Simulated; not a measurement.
# C2H9NZn: single-point calculation

C2H9NZn, computed with RKS PBE0-D4/def2-TZVPP.

The geometry is the reactant side of a reaction. The reaction was set up to form Zn1–N5 and C2–H4 and to break Zn1–C2 and H4–N5 (atoms counted from 1 in the order of the input); sticks are drawn by distance alone. The geometry comes from this level: PBE0-D4/def2-TZVP.

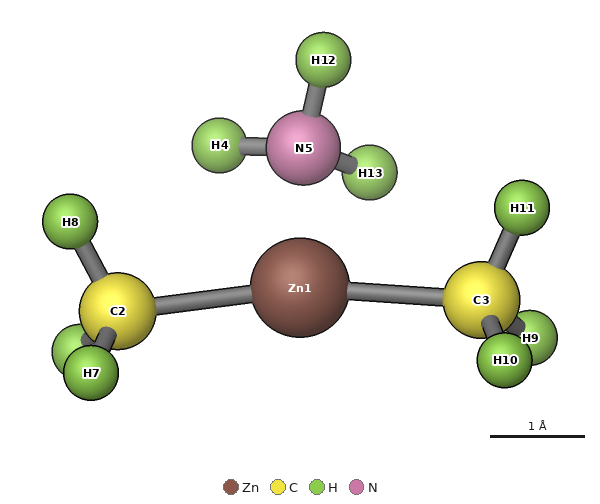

The input geometry (ball-and-stick view, seen at a tilt; atoms are numbered from 1 in the order of the input). Sticks mark near contacts.

Key numbers

| quantity | value |
| --- | --- |
| outcome | converged |
| total energy | −52121.3283 eV |
| mean-field energy | −52121.1600 eV |
| dispersion energy | −0.1682 eV |
| SCF solution under orbital rotations | stable |
| HOMO | −6.38 eV |
| LUMO | 0.10 eV |
| hardware | 8 threads of Arm Neoverse V1, 23 GiB of memory available, shared host |
| wall time | 2.4 s (CPU time 17 s) |
| peak memory | 0.81 GiB |

The input
```yaml
crystal:
  periodic: [false, false, false]
  atoms:
    - {symbol: Zn, position_ang: [-0.064057, -0.582850, -0.126789]}
    - {symbol: C, position_ang: [1.423693, -1.294085, 0.948504]}
    - {symbol: C, position_ang: [-1.616613, -0.459947, -1.331152]}
    - {symbol: H, position_ang: [0.800608, 1.844763, 1.171127]}
    - {symbol: N, position_ang: [0.188548, 1.707314, 0.375817]}
    - {symbol: H, position_ang: [1.280976, -1.067573, 2.010975]}
    - {symbol: H, position_ang: [1.535807, -2.377429, 0.859977]}
    - {symbol: H, position_ang: [2.375356, -0.841793, 0.648429]}
    - {symbol: H, position_ang: [-2.482714, -0.034280, -0.812488]}
    - {symbol: H, position_ang: [-1.922512, -1.429742, -1.731292]}
    - {symbol: H, position_ang: [-1.401727, 0.192265, -2.184690]}
    - {symbol: H, position_ang: [0.587164, 2.205127, -0.411631]}
    - {symbol: H, position_ang: [-0.704630, 2.138027, 0.583313]}
basis:
  gaussian: {orbitals: def2-TZVPP}
hamiltonian: {xc: pbe0, dispersion: d4}
output: {orbitals: {seedname: orbitals}}
```

Run as:
```bash
dft run in.yaml --threads 8 --pin off --events-out ev --progress --plain --max-ram 19148MiB
```

What the program printed
```
Functional definition: PBE0
  name "PBE0"
  cite "Adamo & Barone, J. Chem. Phys. 110, 6158 (1999) doi:10.1063/1.478522"
  cite "Perdew, Burke & Ernzerhof, Phys. Rev. Lett. 77, 3865 (1996) doi:10.1103/PhysRevLett.77.3865"
  parent pbe
  parameter a = 0.25
  parameter kappa = 0.804
  parameter beta = 0.06672455060314922
  exchange = (1 - a)*pbe_x(kappa = kappa, mu = beta*pi^2/3) + a*exact_x
  correlation = pbe_c(beta = beta)
1630 factors; their error is unknown
mean field evaluation 1: about -52103.9782 eV, gradient 9.4e1 eV
mean field evaluation 2: about -52092.7338 eV, gradient 1.3e2 eV
mean field evaluation 4: about -52121.0220 eV, gradient 6.6e0 eV
mean field evaluation 8: about -52121.0824 eV, gradient 3.5e-1 eV
mean field evaluation 16: about -52121.1600 eV, gradient 1.6e-4 eV
mean field -52121.16001216 eV, -1915.4173014557 hartree, gradient 2.3e-5 eV, S^2 0.000000; 0 other end points of the search recorded, 0 dependent functions left out
reference -52121.16004902 eV, -1915.4173028105 hartree; 29, 29 occupied and 254, 254 virtual orbitals, 1630 factors
Total energy: -52121.32826558 eV, -1915.4234846549 hartree
```

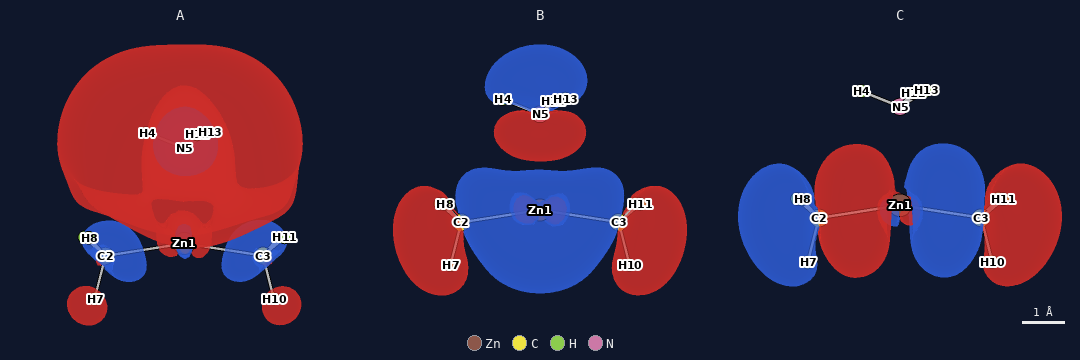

Three frontier orbitals at ±0.05 Å⁻³ᐟ² (red and blue are the two phases). B is the HOMO−1 (−7.24 eV). Its weight (Hirshfeld) is mainly on Zn1 (35 %), N5 (20 %), C2 (15 %) and C3 (15 %). C is the HOMO (−6.38 eV). Its weight (Hirshfeld) is mainly on C2 (30 %), C3 (30 %) and Zn1 (20 %). A is the LUMO (0.10 eV). It lies mainly on H12 (20 %), H13 (15 %), H4 (15 %), Zn1 (15 %) and N5 (15 %). The HOMO–LUMO gap is 6.48 eV between the orbital energies.

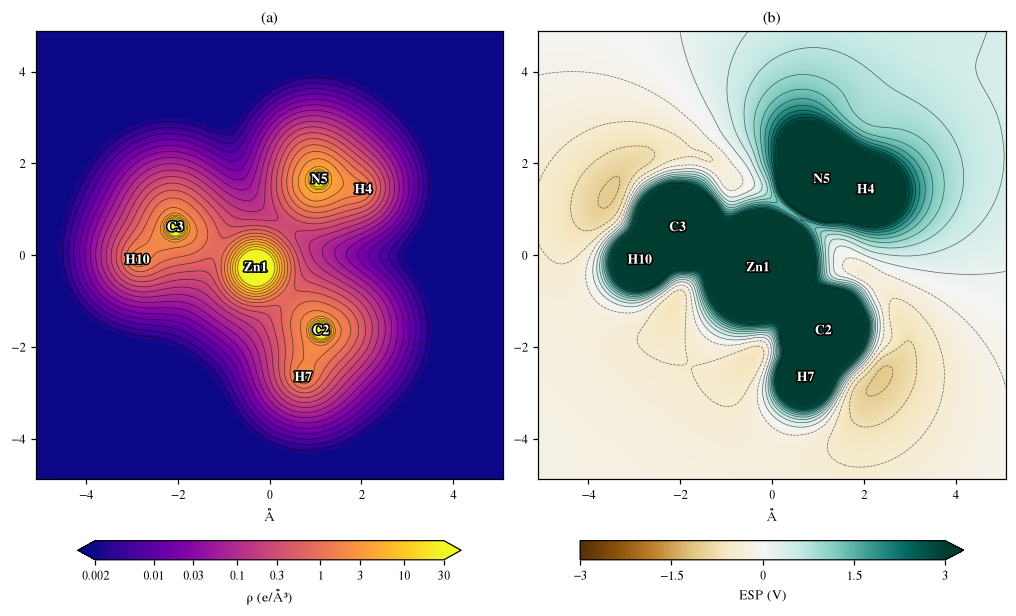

(a) total electron density; (b) molecular electrostatic potential on the plane of atoms Zn1, C2 and H7. Atoms in the plane: Zn, C, H and N. Zn1···N5 (2.36 Å): ρ is about 0.28 e/Å³ halfway. C–Zn (1.97 Å): ρ is about 0.74 e/Å³ halfway.

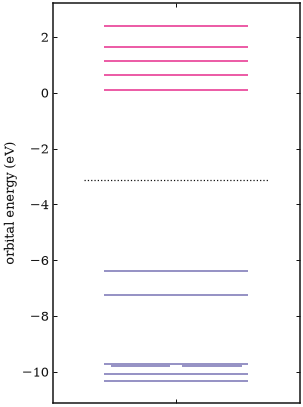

Orbital energies near the frontier; the dotted line parts filled from empty levels, and levels within 0.02 eV of each other stand side by side. Highest filled −6.38 eV, lowest empty 0.10 eV, 6.48 eV apart.
